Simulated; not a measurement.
Single-point calculation of H$_{2}$

The run: single-point calculation of H$_{2}$. Method and program: RKS wB97X-V/def2-TZVPP.

The geometry comes from this level: PBE0-D4/def2-TZVP.

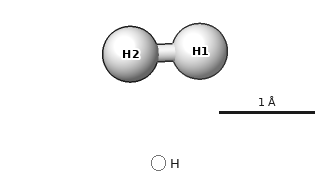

*The structure as given in the input (ball-and-stick view, seen at a tilt; atoms are numbered from 1 in the order of the input).*

Bond lengths as drawn: H–H 0.75 Å.

### The input
```yaml
crystal:
  periodic: [false, false, false]
  atoms:
    - {symbol: H, position_ang: [0.925710, 1.367036, -0.818565]}
    - {symbol: H, position_ang: [1.158441, 1.400279, -0.110375]}
basis:
  gaussian: {orbitals: def2-TZVPP}
hamiltonian: {xc: {name: wB97X-V}}
```

Launch command:
```bash
dft run in.yaml --threads 8 --pin off --events-out ev --progress --plain --max-ram 19148MiB
```

### The program's output
```
Functional definition: wB97X-V
  name "wB97X-V"
  cite "Mardirossian & Head-Gordon, Phys. Chem. Chem. Phys. 16, 9904 (2014) doi:10.1039/C3CP54374A"
  cite "Becke, J. Chem. Phys. 107, 8554 (1997) doi:10.1063/1.475007"
  cite "Vydrov & Van Voorhis, J. Chem. Phys. 133, 244103 (2010) doi:10.1063/1.3521275"
  parameter omega = 0.3/bohr
  parameter cx = 0.167
  parameter cx1 = 0.603
  parameter cx2 = 1.194
  parameter css0 = 0.556
  parameter css1 = -0.257
  parameter cos0 = 1.219
  parameter cos1 = -1.850
  parameter b = 6.0
  parameter c = 0.01
  exchange = spin_sum(e_x_unif_sr(omega)*poly(b97_u_x, 1 - cx, cx1, cx2)) + cx*exact_x_sr(omega) + exact_x_lr(omega)
  correlation = spin_sum(e_c_pw_same_spin*poly(b97_u_same, css0, css1))
      + integral(e_c_pw_opposite_spin*poly(b97_u_opposite, cos0, cos1)) + vv10(b, c)
118 factors; their error is unknown
42 factors; integrals over basis functions are off by at most 3.0e-5 eV
mean field evaluation 1: about -31.8868 eV, gradient 2.2e0 eV
mean field evaluation 2: about -31.9003 eV, gradient 3.8e-1 eV
mean field evaluation 4: about -31.9087 eV, gradient 4.2e-1 eV
mean field evaluation 8: about -31.9086 eV, gradient 6.3e-5 eV
mean field -31.90859815 eV, -1.1726193535 hartree, gradient 8.8e-5 eV, S^2 0.000000; 0 other end points of the search recorded, 0 dependent functions left out
reference -31.90859715 eV, -1.1726193167 hartree; 1, 1 occupied and 27, 27 virtual orbitals, 118 factors
Total energy: -31.90859715 eV, -1.1726193167 hartree
```

### Summary

- outcome: converged
- total energy: −31.9086 eV
- SCF solution under orbital rotations: stable
- hardware: 8 threads of Intel Xeon, 31 GiB of memory available, shared host
- peak memory: 0.51 GiB

The wB97X-V/def2-TZVPP run behind this (2 atoms in its input) took 0.1 s (wall time) on 8 threads of Intel Xeon Platinum 8488C. The machine was shared with other jobs. The program was a development build.
